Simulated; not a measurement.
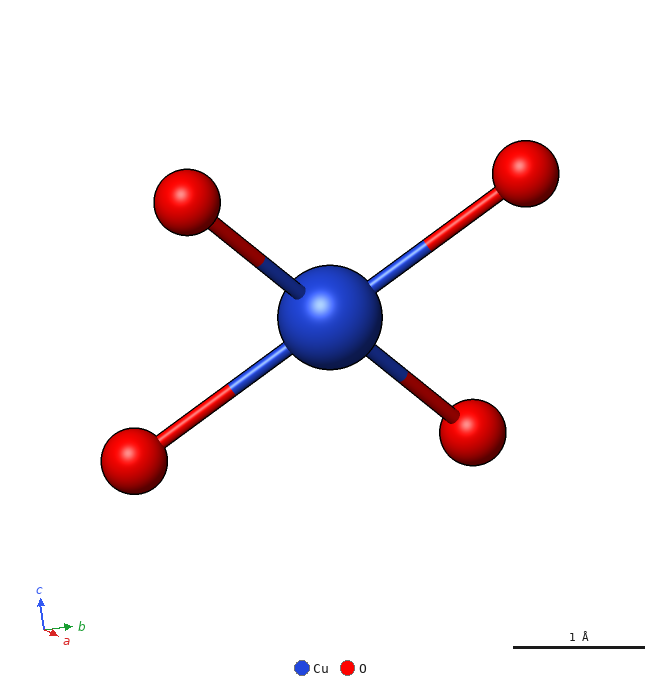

Coordination of Cu in CuAgO2 (C2/m). Shape measures S are computed against regular polyhedra or, for capped shapes, the nearer of the equal-edge and equal-bond forms. Source: a calculation's input that goes back to an entry of the Crystallography Open Database (an earlier step may have relaxed or displaced it).

> What geometry does the central atom have?

CuO4: a slightly distorted square plane (coordination number 4, S = 0.44; next best see-saw, S = 19.4).

> How long are the bonds?

4 × Cu–O 1.87 Å. The next neighbour, not counted, lies at 2.75 Å.

The run behind this (4 atoms in its input) lasted 3.1 s of wall time on one thread (processor not recorded). The program was a development build.
